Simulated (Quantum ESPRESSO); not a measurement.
# Density of states of square ZnCl₂ monolayer

Square ZnCl₂ monolayer, with a = 3.700 Å in the plane. Computed with PBEsol in Quantum ESPRESSO (a plane-wave cutoff of 544 eV and 8 × 8 × 1 k-points). The curves are smoothed (Gaussian, σ = 0.17 eV). Zero is the top of the valence band.

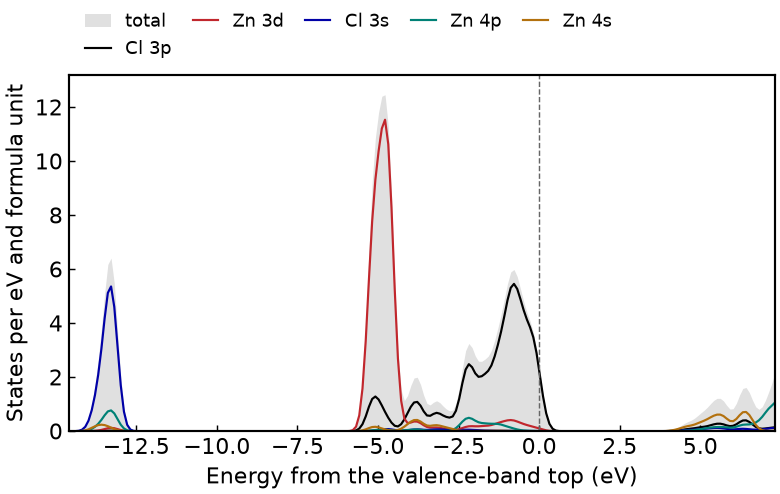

The uppermost 1 eV of the filled states is nearly all Cl 3p (93 %). Above the gap of 4.3 eV, the first 1.5 eV of empty states are a mix of Zn 4s (51 %), Cl 3p (22 %) and Zn 4p (11 %). The tallest filled peak in the plot stands near −4.8 eV and is almost purely Zn 3d (91 %).

PBEsol puts filled localised shells such as Zn 3d too high; measured ones lie deeper as a rule. PBEsol as a rule gives too small a gap.

Measured cost of this study's runs, whether or not they are used above (PBEsol, ZnCl2, 3 atoms, k-mesh 8×8×1, cutoff 544.2 eV), all on 4 MPI ranks of AMD EPYC 9R14 (Zen 4), shared host:

| program | run | wall time |
| --- | --- | --- |
| Quantum ESPRESSO's pw.x | SCF | 17 s |
| Quantum ESPRESSO's projwfc.x | projections | 1.5 s |

Each time is that of one step. Some steps read the files of earlier runs, which need not all be listed here.

[This study's Quantum ESPRESSO runs used version 7.5.]
